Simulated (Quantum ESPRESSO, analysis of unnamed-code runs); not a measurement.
## V_C in MgB2C2 (Pnnm): configuration coordinates (+1/0) (Quantum ESPRESSO)

How strongly does a change of charge (+1/0) at V_C couple to the lattice of MgB2C2 (Pnnm)? Model: a cell of 40 host atoms with 1 C taken out.

Main program and level: Quantum ESPRESSO 7.5; Quantum ESPRESSO plane-wave DFT, LDA, GBRV 1.5 LDA potentials; two charge states of a defect supercell and the line between their minima.

## 1. The structure

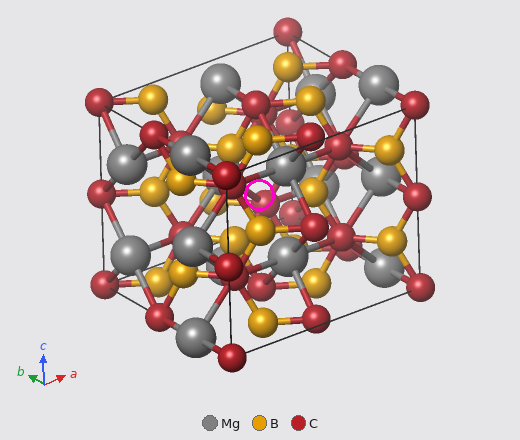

The cell as given, from a free direction (magnesium grey, boron orange, carbon red). A ring marks the centre wherever it is empty. Some periodic images of atoms are drawn too.

The cell holds 39 atoms: 8 Mg, 16 B and 15 C. Cell: a = 8.420 Å, b = 8.420 Å, c = 5.493 Å, α = 90.0°, β = 90.0°, γ = 66.0°. It derives from MgB2C2. Nearest the centre at fractional (0.502, 0.719, 0.250): B8 at 1.55 Å, B28 at 1.58 Å, B9 at 1.61 Å, Mg23 at 2.28 Å, Mg4 at 2.29 Å, Mg2 at 2.36 Å, C38 at 2.70 Å, C19 at 2.70 Å. The cell carries charge +1.

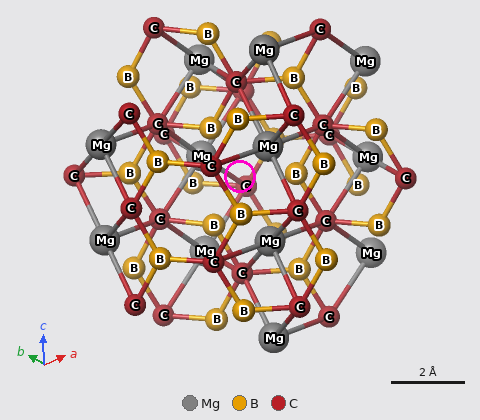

The atoms within 5 Å of the centre. A ring marks the centre wherever it is empty.

The host's cell was relaxed beforehand at this level; the supercell's shortest repeat is 5.5 Å, and it is sampled at the zone centre.

## 2. Relaxation at charge +1

Each charge is relaxed from slightly displaced atoms, without symmetry and at a held total moment; a net charge is offset by a uniform background.

The input, pw.in:

```
&CONTROL
  calculation = 'relax'
  prefix = 'pwscf'
  outdir = './tmp'
  pseudo_dir = './pseudo'
  tprnfor = .true.
  disk_io = 'low'
  nstep = 90
  forc_conv_thr = 0.00047
  etot_conv_thr = 0.0001
/
&SYSTEM
  ibrav = 0
  nat = 39
  ntyp = 3
  ecutwfc = 45
  ecutrho = 360
  nbnd = 102
  occupations = 'smearing'
  smearing = 'fd'
  degauss = 0.00073499
  nspin = 2
  starting_magnetization(1) = 0.05
  starting_magnetization(2) = 0.1667
  starting_magnetization(3) = 0.125
  tot_magnetization = 1
  tot_charge = 1
  nosym = .true.
/
&ELECTRONS
  conv_thr = 4d-08
  electron_maxstep = 100
  mixing_beta = 0.3
/
&IONS
  ion_dynamics = 'bfgs'
/
ATOMIC_SPECIES
Mg    24.3050 mg_lda_v1.4.uspp.F.UPF
B     10.8100 b_lda_v1.4.uspp.F.UPF
C     12.0110 c_lda_v1.2.uspp.F.UPF
CELL_PARAMETERS angstrom
   4.5850604274    7.0617705672    0.0000000000
  -4.5850604274    7.0617705672    0.0000000000
   0.0000000000    0.0000000000    5.4929474845
ATOMIC_POSITIONS crystal
Mg     0.0003192969    0.5003152724    0.2492513914
Mg     0.4980603307    0.0009738970    0.2472920370
Mg     0.0015217642    0.0013250047   -0.0013441049
Mg     0.4995052999    0.5015351801    0.0009745779
B      0.3064530639    0.4205626857    0.2499201199
B      0.8069785510    0.9191583543    0.2487503546
B      0.1882516755    0.0800170313    0.2449706372
B      0.6910005078    0.5773151233    0.2507407617
B      0.4217812004    0.8068139062   -0.0068727028
B      0.9207906503    0.3080984973    0.0003094213
B      0.0752663571    0.6947266718   -0.0026721148
B      0.5780803546    0.1951809451   -0.0022051950
C      0.0025897336    0.2196833592    0.2484063189
C      0.4982309442    0.2816091455    0.2501741736
C      0.9963733247    0.7833938571    0.2537106401
C      0.2170728652    0.5051471095    0.0003259289
C      0.7197661619    0.0048774978    0.0020815593
C      0.2794265171    1.0003372152    0.0015748091
C      0.7817255997    0.4993304304   -0.0001816438
Mg     0.0026192408    0.5004363440    0.7481549189
Mg     0.4998402246   -0.0008243423    0.7503475413
Mg    -0.0025572013    0.0013266991    0.4994642331
Mg     0.5026864411    0.4997461401    0.4963857443
B      0.3066560566    0.4237102086    0.7445591512
B      0.8064078895    0.9223776311    0.7534326242
B      0.1935113288    0.0768014638    0.7489935024
B      0.6939399754    0.5803040044    0.7488311605
B      0.4216010517    0.8081400565    0.4996702032
B      0.9202174170    0.3064083474    0.4999685375
B      0.0787895804    0.6946952379    0.5017834373
B      0.5789470391    0.1934805087    0.4990718930
C      0.0034189370    0.2169641424    0.7515930856
C      0.4999602776    0.7211706587    0.7453898955
C      0.4946436858    0.2843150223    0.7475425008
C      1.0009487487    0.7834248199    0.7477287517
C      0.2178884264    0.5029424234    0.5013463080
C      0.7181836244    0.0017735049    0.5019182678
C      0.2810617255    0.9963480815    0.4997837737
C      0.7802469082    0.4971186985    0.5007095619
K_POINTS gamma
```

Command:

```bash
> OMP_NUM_THREADS=1 mpirun -n 4 pw.x -in pw.in > pw.out
```

Log:

```text
[shortened: banners, details of potentials and solvers, and blank lines are left out]
     gamma-point specific algorithms are used
     bravais-lattice index     =            0
     lattice parameter (alat)  =      15.9109  a.u.
     unit-cell volume          =    2400.4392 (a.u.)^3
     number of atoms/cell      =           39
     number of atomic types    =            3
     number of electrons       =       187.00 (up:  94.00, down:  93.00)
     number of Kohn-Sham states=          102
     kinetic-energy cutoff     =      45.0000  Ry
     charge density cutoff     =     360.0000  Ry
     scf convergence threshold =      4.0E-08
     mixing beta               =       0.3000
     number of iterations used =            8  plain     mixing
     energy convergence thresh.=      1.0E-04
     force convergence thresh. =      4.7E-04
     Exchange-correlation= SLA  PZ   NOGX NOGC
                           (   1   1   0   0   0   0   0)
     nstep                     =           90
     crystal axes: (cart. coord. in units of alat)
               a(1) = (   0.544563   0.838720   0.000000 )
               a(2) = (  -0.544563   0.838720   0.000000 )
               a(3) = (   0.000000   0.000000   0.652392 )
     PseudoPot. # 1 for Mg read from file:
     mg_lda_v1.4.uspp.F.UPF
     Pseudo is Ultrasoft, Zval = 10.0
[...]
PseudoPot. # 2 for B  read from file:
     b_lda_v1.4.uspp.F.UPF
     Pseudo is Ultrasoft + core correction, Zval =  3.0
     PseudoPot. # 3 for C  read from file:
     c_lda_v1.2.uspp.F.UPF
     Pseudo is Ultrasoft + core correction, Zval =  4.0
     atomic species   valence    mass     pseudopotential
     Mg               10.00    24.30500     Mg( 1.00)
     B                 3.00    10.81000     B ( 1.00)
     C                 4.00    12.01100     C ( 1.00)
     Starting magnetic structure
     atomic species   magnetization
     Mg              0.050
     B               0.167
     C               0.125
     No symmetry found
     site n.     atom                  positions (alat units)
         1        Mg     tau(   1) = (  -0.2722794   0.4198921   0.1626096  )
         2        Mg     tau(   2) = (   0.2706950   0.4185499   0.1613314  )
         3        Mg     tau(   3) = (   0.0001071   0.0023876  -0.0008769  )
         4        Mg     tau(   4) = (  -0.0011054   0.8395924   0.0006358  )
[...]
number of k points=     1  Fermi-Dirac smearing, width (Ry)=  0.0007
                       cart. coord. in units 2pi/alat
        k(    1) = (   0.0000000   0.0000000   0.0000000), wk =   1.0000000
     Dense  grid:   138436 G-vectors     FFT dimensions: ( 100, 100,  64)
     Smooth grid:    48913 G-vectors     FFT dimensions: (  72,  72,  45)
     Generating pointlists ...
     new r_m :   0.1112 (alat units)  1.7698 (a.u.) for type    1
     new r_m :   0.0748 (alat units)  1.1901 (a.u.) for type    2
     new r_m :   0.0748 (alat units)  1.1901 (a.u.) for type    3
     starting charge     185.5941, renormalised to     187.0000
     Self-consistent Calculation
     iteration #  1     ecut=    45.00 Ry     beta= 0.30
     total energy              =   -1275.38629583 Ry
     estimated scf accuracy    <       7.53020329 Ry
     total magnetization       =     1.00 Bohr mag/cell
     absolute magnetization    =     1.51 Bohr mag/cell
     iteration #  2     ecut=    45.00 Ry     beta= 0.30
     total energy              =   -1275.69126165 Ry
     estimated scf accuracy    <       1.17314685 Ry
     total magnetization       =     1.00 Bohr mag/cell
[...]
[... 284 further cycles ...]
[...]
iteration #  6     ecut=    45.00 Ry     beta= 0.30
     total energy              =   -1275.94659410 Ry
     estimated scf accuracy    <          9.5E-10 Ry
     total magnetization       =     1.00 Bohr mag/cell
     absolute magnetization    =     1.11 Bohr mag/cell
     iteration #  7     ecut=    45.00 Ry     beta= 0.30
     Magnetic moment per site  (integrated on atomic sphere of radius R)
     atom   1 (R=0.109)  charge=  8.3047  magn=  0.0029
     atom   2 (R=0.109)  charge=  8.2738  magn=  0.0071
     atom   3 (R=0.109)  charge=  8.3062  magn=  0.0017
     atom   4 (R=0.109)  charge=  8.2981  magn=  0.0075
[...]
End of self-consistent calculation
 ------ SPIN UP ------------
          k = 0.0000 0.0000 0.0000 (  6117 PWs)   bands (ev):
   -66.6781 -66.6319 -66.4952 -66.4595 -66.4508 -66.4366 -66.4280 -66.4268
   -34.1585 -34.1277 -34.1152 -34.0923 -34.0716 -34.0620 -33.9830 -33.9697
   -33.9475 -33.9379 -33.9373 -33.9057 -33.9007 -33.8983 -33.8938 -33.8922
   -33.8825 -33.8810 -33.8791 -33.8729 -33.8728 -33.8726 -33.8650 -33.8469
[...]
------ SPIN DOWN ----------
          k = 0.0000 0.0000 0.0000 (  6117 PWs)   bands (ev):
   -66.6721 -66.6318 -66.4930 -66.4551 -66.4465 -66.4359 -66.4273 -66.4205
   -34.1548 -34.1178 -34.1101 -34.0920 -34.0714 -34.0606 -33.9804 -33.9626
   -33.9442 -33.9367 -33.9348 -33.9019 -33.8955 -33.8937 -33.8917 -33.8896
   -33.8813 -33.8806 -33.8718 -33.8714 -33.8675 -33.8663 -33.8571 -33.8457
[...]
the spin up/dw Fermi energies are     8.9782    8.3721 ev
!    total energy              =   -1275.94659410 Ry
     estimated scf accuracy    <          1.2E-10 Ry
     smearing contrib. (-TS)   =      -0.00000000 Ry
     internal energy E=F+TS    =   -1275.94659410 Ry
     The total energy is F=E-TS. E is the sum of the following terms:
     one-electron contribution =    -790.12286374 Ry
     hartree contribution      =     449.04000802 Ry
     xc contribution           =    -233.71635540 Ry
     ewald contribution        =    -701.14738299 Ry
     total magnetization       =     1.00 Bohr mag/cell
     absolute magnetization    =     1.11 Bohr mag/cell
     convergence has been achieved in   7 iterations
     Forces acting on atoms (cartesian axes, Ry/au):
     atom    1 type  1   force =    -0.00045744   -0.00001122   -0.00000292
     atom    2 type  1   force =     0.00050571    0.00006692   -0.00003545
     atom    3 type  1   force =    -0.00003534    0.00001983   -0.00014490
     atom    4 type  1   force =     0.00023784    0.00009993   -0.00007793
[...]
Total force =     0.001319     Total SCF correction =     0.000034
     Energy error            =      2.7E-06 Ry
     Gradient error          =      5.1E-04 Ry/Bohr
     number of scf cycles    =  35
     number of bfgs steps    =  34
     energy             old  =   -1275.9465914467 Ry
     energy             new  =   -1275.9465941022 Ry
     CASE: energy            _new < energy            _old
     new trust radius        =       0.0023141709 bohr
     new conv_thr            =       0.0000000004 Ry
ATOMIC_POSITIONS (crystal)
Mg               0.0086798910        0.4998963785        0.2492719730
Mg               0.5024526745       -0.0177344069        0.2492920570
Mg              -0.0092404950        0.0042258567       -0.0003912178
Mg               0.5070565757        0.4985005284        0.0007352241
[...]
Generating pointlists ...
     Self-consistent Calculation
     iteration #  1     ecut=    45.00 Ry     beta= 0.30
     total energy              =   -1275.94659619 Ry
     estimated scf accuracy    <       0.00000222 Ry
     total magnetization       =     1.00 Bohr mag/cell
     absolute magnetization    =     1.11 Bohr mag/cell
     iteration #  2     ecut=    45.00 Ry     beta= 0.30
     total energy              =   -1275.94659633 Ry
     estimated scf accuracy    <       0.00000050 Ry
     total magnetization       =     1.00 Bohr mag/cell
[...]
iteration #  6     ecut=    45.00 Ry     beta= 0.30
     total energy              =   -1275.94659641 Ry
     estimated scf accuracy    <          5.3E-10 Ry
     total magnetization       =     1.00 Bohr mag/cell
     absolute magnetization    =     1.11 Bohr mag/cell
     iteration #  7     ecut=    45.00 Ry     beta= 0.30
     Magnetic moment per site  (integrated on atomic sphere of radius R)
     atom   1 (R=0.109)  charge=  8.3047  magn=  0.0029
     atom   2 (R=0.109)  charge=  8.2738  magn=  0.0071
     atom   3 (R=0.109)  charge=  8.3062  magn=  0.0017
     atom   4 (R=0.109)  charge=  8.2981  magn=  0.0075
[...]
End of self-consistent calculation
 ------ SPIN UP ------------
          k = 0.0000 0.0000 0.0000 (  6117 PWs)   bands (ev):
   -66.6780 -66.6317 -66.4945 -66.4597 -66.4511 -66.4367 -66.4281 -66.4262
   -34.1583 -34.1276 -34.1151 -34.0922 -34.0714 -34.0618 -33.9823 -33.9699
   -33.9468 -33.9379 -33.9365 -33.9059 -33.9009 -33.8986 -33.8940 -33.8922
   -33.8825 -33.8811 -33.8785 -33.8730 -33.8729 -33.8720 -33.8644 -33.8469
[...]
------ SPIN DOWN ----------
          k = 0.0000 0.0000 0.0000 (  6117 PWs)   bands (ev):
   -66.6720 -66.6316 -66.4923 -66.4553 -66.4468 -66.4360 -66.4274 -66.4199
   -34.1546 -34.1177 -34.1100 -34.0918 -34.0712 -34.0605 -33.9797 -33.9628
   -33.9435 -33.9367 -33.9340 -33.9022 -33.8958 -33.8939 -33.8918 -33.8899
   -33.8814 -33.8806 -33.8718 -33.8709 -33.8668 -33.8665 -33.8565 -33.8458
[...]
the spin up/dw Fermi energies are     8.9787    8.3726 ev
!    total energy              =   -1275.94659641 Ry
     estimated scf accuracy    <          9.1E-11 Ry
     smearing contrib. (-TS)   =      -0.00000000 Ry
     internal energy E=F+TS    =   -1275.94659641 Ry
     The total energy is F=E-TS. E is the sum of the following terms:
     one-electron contribution =    -790.12966141 Ry
     hartree contribution      =     449.04361207 Ry
     xc contribution           =    -233.71628660 Ry
     ewald contribution        =    -701.14426047 Ry
     total magnetization       =     1.00 Bohr mag/cell
     absolute magnetization    =     1.11 Bohr mag/cell
     convergence has been achieved in   7 iterations
     Forces acting on atoms (cartesian axes, Ry/au):
     atom    1 type  1   force =    -0.00043941   -0.00011506    0.00002508
     atom    2 type  1   force =     0.00044296    0.00000079   -0.00000704
     atom    3 type  1   force =     0.00001176    0.00007995   -0.00017130
     atom    4 type  1   force =     0.00022547    0.00011852   -0.00004125
[...]
Total force =     0.001157     Total SCF correction =     0.000028
     Energy error            =      2.3E-06 Ry
     Gradient error          =      4.4E-04 Ry/Bohr
     bfgs converged in  36 scf cycles and  35 bfgs steps
     (criteria: energy <  1.0E-04 Ry, force <  4.7E-04 Ry/Bohr)
     End of BFGS Geometry Optimization
     Final energy             =   -1275.9465964126 Ry
Begin final coordinates
ATOMIC_POSITIONS (crystal)
Mg               0.0086798910        0.4998963785        0.2492719730
Mg               0.5024526745       -0.0177344069        0.2492920570
Mg              -0.0092404950        0.0042258567       -0.0003912178
Mg               0.5070565757        0.4985005284        0.0007352241
[...]
End final coordinates
   JOB DONE.
```

Wall time 7.7 min (4 MPI ranks of Arm Neoverse V1, shared host); peak memory 0.93 GiB.

Relaxation path (22 of 36):

```csv
step,energy less that of the first step (eV)
0,0.0000
2,-0.9162
3,-1.0932
5,-1.1943
7,-1.2425
8,-1.2570
10,-1.2835
12,-1.3010
13,-1.3072
15,-1.3168
17,-1.3225
18,-1.3246
20,-1.3269
22,-1.3278
23,-1.3281
25,-1.3285
27,-1.3289
28,-1.3290
30,-1.3293
32,-1.3295
33,-1.3296
35,-1.3296
```

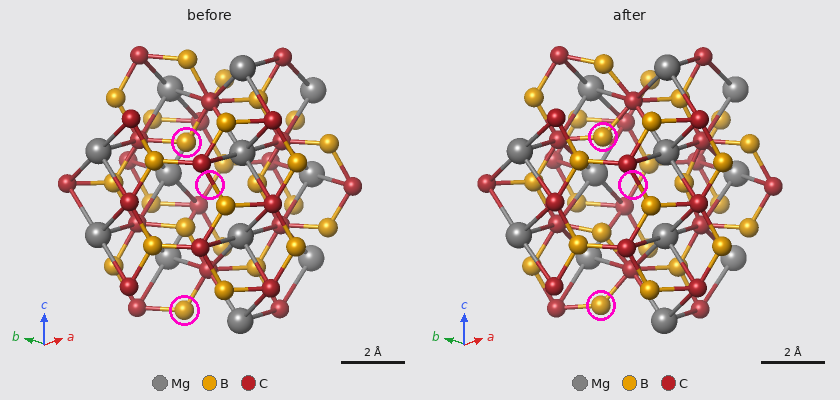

Before and after: the atoms that start within 5 Å of the centre. B28, which moves most, is ringed if it is among them. A ring with no atom in it marks the empty centre.

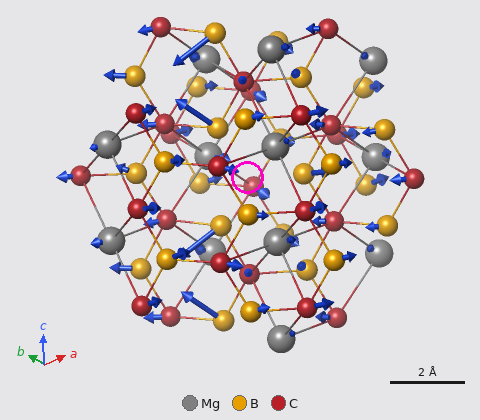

Displacements in the relaxation near the centre, exaggerated; the longest in the cell stands for 0.29 Å. A ring marks the centre wherever it is empty.

The atoms that moved most (Å):

```csv
atom,dx,dy,dz,length
B28,-0.206,-0.094,0.183,0.291
B9,-0.213,-0.086,-0.152,0.275
C17,0.087,-0.122,-0.015,0.151
Mg2,0.106,-0.101,0.011,0.147
C32,-0.143,0.027,-0.013,0.146
B26,-0.144,0.010,0.001,0.144
B8,0.123,0.071,-0.008,0.142
C15,0.092,0.098,-0.024,0.136
```

The relaxed structure:

```xyz
39
Lattice="4.5851 7.0618 0.0000 -4.5851 7.0618 0.0000 0.0000 0.0000 5.4929" Properties=species:S:1:pos:R:3 pbc="T T T"
Mg   -2.2523    3.5914    1.3692
Mg    2.3851    3.4230    1.3693
Mg   -0.0617   -0.0354   -0.0021
Mg    0.0392    7.1010    0.0040
B    -0.4482    5.1329    1.3694
B    -0.4541   12.1324    1.3694
B     0.4148    1.9159    1.3691
B     0.6441    9.0274    1.3693
B    -1.9782    8.5903   -0.1897
B     2.7291    8.6500    0.0023
B    -2.7502    5.5324   -0.0050
B     1.8412    5.4929    0.0028
C    -1.0928    1.5265    1.3691
C     1.0814    5.6109    1.3694
C     1.0682   12.6663    1.3693
C    -1.2184    5.0591   -0.0030
C     3.3653    4.9951   -0.0033
C    -3.3968    9.0066   -0.0035
C     1.2038    9.0567   -0.0047
Mg   -2.3153    3.5861    4.1158
Mg    2.2249    3.5823    4.1159
Mg   -0.0611   -0.0353    2.7409
Mg    0.0403    7.1010    2.7350
B    -0.4603    5.1348    4.1159
B    -0.4533   12.1190    4.1158
B     0.3914    1.9190    4.1155
B     0.4856    9.0573    4.1157
B    -1.9781    8.5901    2.9277
B     2.7292    8.6499    2.7360
B    -2.7501    5.5323    2.7436
B     1.8412    5.4927    2.7359
C    -1.1218    1.5832    4.1156
C    -1.0126    8.5765    4.1156
C     1.0773    5.5610    4.1159
C     1.0738   12.6600    4.1158
C    -1.2184    5.0590    2.7417
C     3.3653    4.9949    2.7421
C    -3.3967    9.0064    2.7417
C     1.2039    9.0566    2.7432
```

Levels next to the filling edge at the end (bands from 1, the run's own zero):

```csv
spin,band,energy (eV),filled by count
up,90,6.837,yes
up,91,6.894,yes
up,92,7.368,yes
up,93,7.470,yes
up,94,8.654,yes
up,95,9.319,no
up,96,9.457,no
up,97,9.940,no
up,98,10.352,no
up,99,10.361,no
down,89,6.618,yes
down,90,6.879,yes
down,91,6.908,yes
down,92,7.394,yes
down,93,7.481,yes
down,94,8.937,no
down,95,9.373,no
down,96,9.483,no
down,97,10.019,no
down,98,10.426,no
```

From the first step to the last the energy fell by 1.330 eV, and the largest move was 0.29 Å (B28).

(Part 1 of 2 ends here.)

[Logs are printed without paths, hosts, clocks, repeated set-up lines and the standing remarks that a program may print on its own settings, such as how far it seeks lower states.]

[Hosts, paths, dates, database ids (printed as entryN), source tags and the programs' standing remarks are cut or masked in the printed files.]
